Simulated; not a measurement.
## V_Zn in ZnO (P6_3mc): charge-transition levels and formation energies

Wanted: the transition levels of a vacancy in ZnO (P6_3mc), from a cell of 72 host atoms with 1 Zn taken out.

Calculated with an electronic-structure code; place-levels on r2SCAN runs: charge-transition levels and formation energies with image-charge correction and potential alignment at the atomic sites; PAW set soft_1.

## 1. The structure

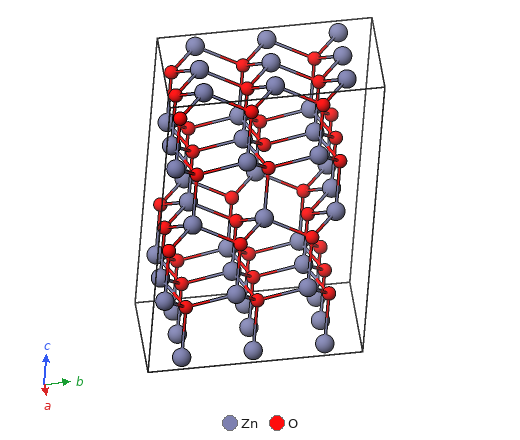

Start, viewed slightly off an axis; zinc blue, oxygen red. Some periodic images of atoms are drawn too.

The cell holds 71 atoms: 35 Zn and 36 O. Cell: a = 9.414 Å, b = 9.414 Å, c = 10.112 Å, α = 90.0°, β = 90.0°, γ = 120.0°. It derives from ZnO (space group P6_3mc). Nearest the centre at fractional (0.444, 0.556, 0.500): O11 at 1.91 Å, O42 at 1.91 Å, O35 at 1.91 Å, O39 at 1.92 Å, Zn44 at 3.11 Å, Zn13 at 3.11 Å, Zn37 at 3.11 Å, Zn9 at 3.11 Å.

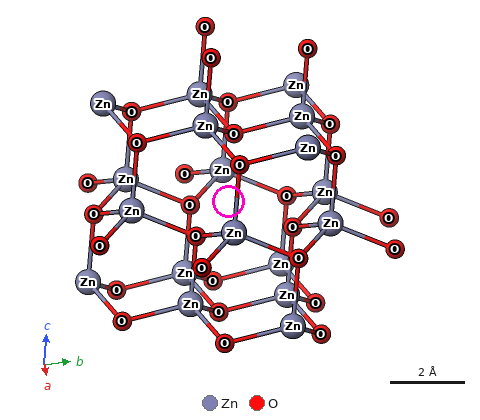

The atoms within 5 Å of the centre. A ring marks the centre wherever it is empty.

As a file:

```xyz
71
Lattice="9.4135 0.0000 0.0000 -4.7068 8.1524 0.0000 0.0000 0.0000 10.1117" Properties=species:S:1:pos:R:3 pbc="T T T"
Zn    1.5689    0.9058    2.5300
Zn    0.0000    1.8116    0.0021
O     1.5689    0.9058    4.4486
O     0.0000    1.8116    1.9207
Zn    1.5689    0.9058    7.5859
Zn    0.0000    1.8116    5.0580
O     1.5689    0.9058    9.5044
O     0.0000    1.8116    6.9765
Zn    0.0000    3.6233    2.5300
Zn   -1.5689    4.5291    0.0021
O     0.0000    3.6233    4.4486
O    -1.5689    4.5291    1.9207
Zn    0.0000    3.6233    7.5859
Zn   -1.5689    4.5291    5.0580
O     0.0000    3.6233    9.5044
O    -1.5689    4.5291    6.9765
Zn   -1.5689    6.3407    2.5300
Zn   -3.1378    7.2466    0.0021
O    -1.5689    6.3407    4.4486
O    -3.1378    7.2466    1.9207
Zn   -1.5689    6.3407    7.5859
Zn   -3.1378    7.2466    5.0580
O    -1.5689    6.3407    9.5044
O    -3.1378    7.2466    6.9765
Zn    4.7068    0.9058    2.5300
Zn    3.1378    1.8116    0.0021
O     4.7068    0.9058    4.4486
O     3.1378    1.8116    1.9207
Zn    4.7068    0.9058    7.5859
Zn    3.1378    1.8116    5.0580
O     4.7068    0.9058    9.5044
O     3.1378    1.8116    6.9765
Zn    3.1378    3.6233    2.5300
Zn    1.5689    4.5291    0.0021
O     3.1378    3.6233    4.4486
O     1.5689    4.5291    1.9207
Zn    3.1378    3.6233    7.5859
O     3.1378    3.6233    9.5044
O     1.5689    4.5291    6.9765
Zn    1.5689    6.3407    2.5300
Zn    0.0000    7.2466    0.0021
O     1.5689    6.3407    4.4486
O     0.0000    7.2466    1.9207
Zn    1.5689    6.3407    7.5859
Zn    0.0000    7.2466    5.0580
O     1.5689    6.3407    9.5044
O     0.0000    7.2466    6.9765
Zn    7.8446    0.9058    2.5300
Zn    6.2757    1.8116    0.0021
O     7.8446    0.9058    4.4486
O     6.2757    1.8116    1.9207
Zn    7.8446    0.9058    7.5859
Zn    6.2757    1.8116    5.0580
O     7.8446    0.9058    9.5044
O     6.2757    1.8116    6.9765
Zn    6.2757    3.6233    2.5300
Zn    4.7068    4.5291    0.0021
O     6.2757    3.6233    4.4486
O     4.7068    4.5291    1.9207
Zn    6.2757    3.6233    7.5859
Zn    4.7068    4.5291    5.0580
O     6.2757    3.6233    9.5044
O     4.7068    4.5291    6.9765
Zn    4.7068    6.3407    2.5300
Zn    3.1378    7.2466    0.0021
O     4.7068    6.3407    4.4486
O     3.1378    7.2466    1.9207
Zn    4.7068    6.3407    7.5859
Zn    3.1378    7.2466    5.0580
O     4.7068    6.3407    9.5044
O     3.1378    7.2466    6.9765
```

Known beforehand: the electronic dielectric constant, (5.30, 5.30, 5.34), and the static one, (10.07, 10.07, 10.93), from a response run on this crystal (DFPT, PBEsol) at that run's own cell.

The relaxed host is scaled by −3.0 % along all axes; the dielectric constants are those of the unstrained host.

The cell's shortest repeat is 9.4 Å.

## 2. Charge states

Levels follow from differences of total energies between charge states, each relaxed by itself.

Each atom starts 0.05 Å or so off its site in a random direction: a symmetric start keeps its symmetry, and would miss off-centre moves and Jahn–Teller distortions. Forces are taken at one point at (¼, ¼, ¼). The cell holds 2 electrons more than the neutral one, with a uniform background that keeps it neutral on the whole.

The sampling was tested on the host first: at the k-points planned (1x1x1 shifted 0.25 0.25 0.25) its energy lies -0.008 eV an atom from the dense-mesh value, under the bound of 0.02 eV set for this test; that bounds the host's error, not the defect's.

One of the inputs; charge, spin and start change from state to state.

Input file qm2.relax/input.yaml:

```yaml
crystal:
  lattice:
    - [3.13784863, 0.0, 0.0]
    - [-1.56892431, 2.71745663, 0.0]
    - [0.0, 0.0, 5.05584225]
  atoms:
    - { symbol: Zn, position: [0.66666667, 0.33333333, 0.50041752] }
    - { symbol: Zn, position: [0.33333333, 0.66666667, 0.00041752] }
    - { symbol: O, position: [0.66666667, 0.33333333, 0.87989248] }
    - { symbol: O, position: [0.33333333, 0.66666667, 0.37989248] }
  supercell: [3, 3, 2]
  defects: [{ vacancy: 37 }]
total_charge: -2
basis:
  ecutwfc: 500
  xc_grid: 2
hamiltonian:
  xc: r2scan
  pseudopotentials: { kind: paw, paw: { folder: soft_1 } }
kpoints:
  mp_grid: { grid: [1, 1, 1], shift: [0.25, 0.25, 0.25] }
scf:
  occupations: { method: fixed }
  max_iter: 100
output:
  forces: true
  charged_corrections: { epsilon: [5.3, 5.3, 5.34], static_epsilon: [10.07, 10.07, 10.93] }
relax:
  f_tol: 0.02
  max_steps: 80
  random_displacement: { amplitude: 0.05, seed: 398 }
checkpoint:
  write: "../qm2.relax.run"
  compress: false
  write_wavefunctions: true
  write_every: 100000
```

The run is started by

```bash
dft run input.yaml --threads 4 --pin off --max-ram 15073MiB --backend cpu --events-out ev --progress --plain --runs-dir out
```

The relaxed structure is kept and the sampling changed to a 2×2×2 shifted mesh.

The run of this state that the levels use, under r2SCAN:

Input file qm2.point/input.yaml:

```yaml
crystal:
  checkpoint: "../qm2.relax.run"
  host: checkpoint
total_charge: -2
basis:
  ecutwfc: 500
  xc_grid: 2
hamiltonian:
  xc: r2scan
  pseudopotentials: { kind: paw, paw: { folder: soft_1 } }
kpoints:
  mp_grid: { grid: [2, 2, 2], shift: [0.5, 0.5, 0.5] }
scf:
  occupations: { method: fermi_dirac, width: 0.01 }
  max_iter: 100
output:
  forces: true
  eigenvalues: true
  charged_corrections:
    epsilon: [5.3, 5.3, 5.34]
    static_epsilon: [10.07, 10.07, 10.93]
    defect_position: [0.444444, 0.555556, 0.500209]
  eigenstates: { localisation: true }
  populations: true
checkpoint:
  read: "../qm2.relax.run"
  write: "../qm2.point.run"
  compress: false
  write_wavefunctions: false
  write_every: 100000
```

Relaxations under r2SCAN at one point at (¼, ¼, ¼); times on 4 threads of Arm Neoverse V2, shared host:

| charge | moment (μB) | occupations | outcome | steps | largest displacement against the far atoms (Å) | time |
| --- | --- | --- | --- | --- | --- | --- |
| −2 | 0 | fixed | converged | 5 | 0.18 | 2.5 min |
| −1 | 1 | fixed | converged | 6 | 0.15 | 8.3 min |
| 0 | 0 | fixed | converged | 6 | 0.14 | 4.1 min |
| +1 | 1 | fixed | converged | 9 | 0.15 | 11 min |
| 0 | 2 | fixed | converged | 6 | 0.16 | 8.7 min |

Single points under r2SCAN at a 2×2×2 shifted mesh; times on 4 threads of Arm Neoverse V2, shared host:

| charge | moment (μB) | occupations | outcome | time |
| --- | --- | --- | --- | --- |
| −2 | 0 | fermi-dirac | converged | 2.4 min |
| −1 | 1 | fermi-dirac | converged | 9.5 min |
| 0 | 0 | fermi-dirac | converged | 4.2 min |
| +1 | 1 | fermi-dirac | converged | 7.2 min |
| 0 | 2 | fermi-dirac | converged | 7.9 min |

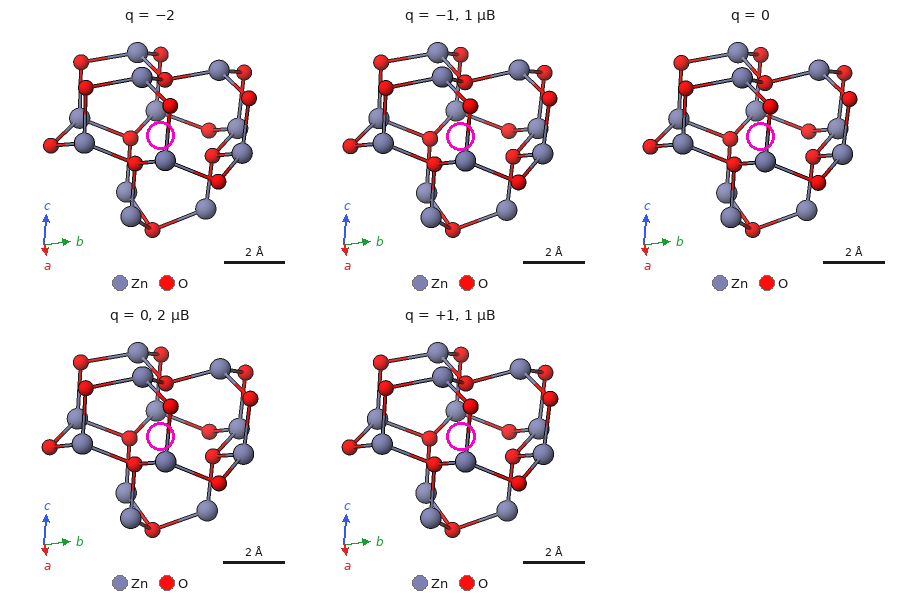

The structures near the centre after relaxation with r2SCAN, by charge. A ring marks the centre wherever it is empty.

Distances (Å) from the ideal centre to the nearest atoms after relaxation with r2SCAN:

| charge | moment (μB) | 1. | 2. | 3. | 4. | 5. | 6. |
| --- | --- | --- | --- | --- | --- | --- | --- |
| −2 | 0 | O 1.88 | O 1.89 | O 1.89 | O 1.93 | Zn 2.97 | Zn 2.97 |
| −1 | 1 | O 1.87 | O 1.90 | O 1.90 | O 1.90 | Zn 2.98 | Zn 2.98 |
| 0 | 0 | O 1.84 | O 1.88 | O 1.91 | O 1.93 | Zn 2.98 | Zn 2.98 |
| 0 | 2 | O 1.83 | O 1.87 | O 1.89 | O 1.91 | Zn 2.96 | Zn 2.99 |
| +1 | 1 | O 1.83 | O 1.87 | O 1.90 | O 1.91 | Zn 2.97 | Zn 2.99 |

## 3. place-levels, r2SCAN

A charged cell interacts with its images and the background, and its potential has another zero than the host's. place-levels removes the first by a point-charge model, screened by the static dielectric constant since the ions have relaxed around the charge, and the second by comparing potentials at atoms far from the defect.

The host is a run of the defect-free crystal in the same cutoffs, grids and k-points, so that basis and sampling errors cancel in part in the differences. The host is run in a cell of 8 atoms on a matching mesh. Its band edges are searched through the zone by a band path, so the gap is smaller than, or equal to, that on the mesh. Chemical potentials are energies per atom of Zn (hcp), run with the same functional and cutoff.

Input file levels.point.yaml:

```yaml
host:
  run: host.point.run
states: [qm2.point.run, qm1_M1.point.run, q0.point.run, qp1_M1.point.run, q0_M2.point.run]
geometry_from:
  qm2.point.run: qm2.relax.run
  qm1_M1.point.run: qm1_M1.relax.run
  q0.point.run: q0.relax.run
  qp1_M1.point.run: qp1_M1.relax.run
  q0_M2.point.run: q0_M2.relax.run
  host.point.run: host.relax.run
chemical_potentials:
  Zn:
    energy: -3325.676395
    dataset: "<sha256 of the dataset>"
epsilon: [5.3, 5.3, 5.34]
static_epsilon: [10.07, 10.07, 10.93]
vertical:
  - { from: qm2.point.run, to: qm2.point_neutral.run }
  - { from: qm1_M1.point.run, to: qm1_M1.point_neutral.run }
  - { from: qp1_M1.point.run, to: qp1_M1.point_neutral.run }
```

The run is started by

```bash
dft place-levels levels.point.yaml -- --threads 4 --pin off --max-ram 15073MiB
```

Numbers of over 12 decimals in the logs are rounded to 6 here.

The program printed:

```text
[... repeated set-up lines and file paths are left out, and long positions are rounded to six places ...]
(+1/0) 0.000 eV above the valence edge (-0.196 eV without the band-filling correction), 1.363 eV under the conduction edge
(0/-1) 0.148 eV above the valence edge, 1.215 eV under the conduction edge
(-1/-2) 0.630 eV above the valence edge, 0.733 eV under the conduction edge
formation energy of charge +1: +5.598 eV with the Fermi level at the valence edge
formation energy of charge 0: +5.598 eV with the Fermi level at the valence edge
formation energy of charge -1: +5.746 eV with the Fermi level at the valence edge
formation energy of charge -2: +6.377 eV with the Fermi level at the valence edge
vertical -2 to 0: no energy, since no alignment is typed
  the change from vertical[0].from (qm2.point.run) to vertical[0].to (qm2.point_neutral.run): by its potential at epsilon [5.3, 5.3, 5.34] it stands at 0.483 0.517 0.490, with an rms radius of about 4.1 Å (2.4 2.4 2.3 Å across the planes of the cell's [...]
vertical -1 to 0: no energy, since no alignment is typed
  the change from vertical[1].from (qm1_M1.point.run) to vertical[1].to (qm1_M1.point_neutral.run): by its potential at epsilon [5.3, 5.3, 5.34] it stands at 0.444 0.553 0.601, with an rms radius of about 4.9 Å (2.7 2.7 3.1 Å across the planes of the cell's [...]
vertical +1 to 0: no energy, since no alignment is typed
  the change from vertical[2].from (qp1_M1.point.run) to vertical[2].to (qp1_M1.point_neutral.run): by its spins about the atoms it stands at 0.493 0.520 0.457, with an rms radius of about 2.5 Å (1.5 1.5 1.4 Å across the planes of the cell's vectors); [...]
  edges by r2scan, gap 1.363 eV; the host is sampled to repeats of 18.83 Å
  the defect's cells are sampled to repeats of 18.83 Å, like sampling
  charge +1: -136890.9211 eV with its correction of -0.342 eV, at epsilon [10.07, 10.07, 10.93], aligned at sites: -0.5581 eV, mean over 33 atomic sites at or beyond 4.71 Å from the defect at [0.4444, 0.5556, 0.5002], with +0.000000 for the charge's moments [...]
  states[3] (qp1_M1.point.run): levels filled in part (TS 0.005 eV): its energy is of no whole electron's
  charge 0: +0.000 eV for its dipole among its images, +0.010 omitted
  charge -1: -136874.2065 eV with its correction of +0.570 eV, at epsilon [10.07, 10.07, 10.93], aligned at sites: -0.3545 eV, mean over 33 atomic sites at or beyond 4.71 Å from the defect at [0.4444, 0.5556, 0.5002], with -0.012868 for the charge's moments [...]
  states[1] (qm1_M1.point.run): levels filled in part (TS 0.005 eV): its energy is of no whole electron's
  charge -2: -136865.1951 eV with its correction of +1.434 eV, at epsilon [10.07, 10.07, 10.93], aligned at sites: -0.2853 eV, mean over 33 atomic sites at or beyond 4.71 Å from the defect at [0.4444, 0.5556, 0.5002], with +0.000000 for the charge's moments [...]
  charge 0: states[2] (q0.point.run) stands 0.025 eV higher, with a moment of 0.00 μB against 2.00
  states[2] (q0.point.run): levels filled in part (TS 0.013 eV): its energy is of no whole electron's
  of states[3] (qp1_M1.point.run): it parts from the run at its places by a charge that spreads by about 1.5 Å along one vector (1.4 Å or more is wide), by the spins about the atoms, where the cell does not tell a trapped carrier from a band state. [...]
  of states[4] (q0_M2.point.run): its displacements don't fall off away from the defect: farther atoms stand 0.029 Å off the host's places. [...]
  of states[1] (qm1_M1.point.run): it parts from the run at its places by a charge that spreads by about 2.7 Å along one vector (1.4 Å or more is wide), by its potential at epsilon [5.3, 5.3, 5.34], taken for that of held ions (one typed too small widens it), [...]
  of states[0] (qm2.point.run): it parts from the run at its places by a charge that spreads by about 2.4 Å along one vector (1.4 Å or more is wide), by its potential at epsilon [5.3, 5.3, 5.34], taken for that of held ions (one typed too small widens it), [...]
  of vertical[0].from (qm2.point.run): it parts from the run at its places by a charge that spreads by about 2.4 Å along one vector (1.4 Å or more is wide), by its potential at epsilon [5.3, 5.3, 5.34], taken for that of held ions (one typed too small widens [...]
  vertical[0].to (qm2.point_neutral.run): levels filled in part (TS 0.012 eV): its energy is of no whole electron's
  vertical[1].from (qm1_M1.point.run): levels filled in part (TS 0.005 eV): its energy is of no whole electron's
  of vertical[1].from (qm1_M1.point.run): stability_check_not_made; [...]
  vertical[1].to (qm1_M1.point_neutral.run): levels filled in part (TS 0.013 eV): its energy is of no whole electron's
  vertical[2].from (qp1_M1.point.run): levels filled in part (TS 0.005 eV): its energy is of no whole electron's
  of vertical[2].from (qp1_M1.point.run): its displacements don't fall off away from the defect: farther atoms stand 0.028 Å off the host's places. [...]
  vertical[2].to (qp1_M1.point_neutral.run): levels filled in part (TS 0.013 eV): its energy is of no whole electron's
  of vertical[2].to (qp1_M1.point_neutral.run): its displacements don't fall off away from the defect: farther atoms stand 0.028 Å off the host's places. [...]
```

Wall time 0.49 s (4 threads of Arm Neoverse V2, shared host).

[end of part 1 of 2]

[Logs are printed without paths, hosts, clocks, repeated set-up lines and the standing remarks that a program may print on its own settings, such as how far it seeks lower states.]

[Hosts, paths, dates, database ids (printed as entryN), source tags and the programs' standing remarks are cut or masked in the printed files.]

[Where a table of states has a column of steps, it counts the stored structures, which are thinned; the runs took as many ionic steps or more.]

[A defect's name tells the site on which it was built; relaxed atoms can leave that site.]

[For some hosts the program warned that the k-mesh of the response run may be too coarse for force constants and the static dielectric constant; such warnings are not shown here.]
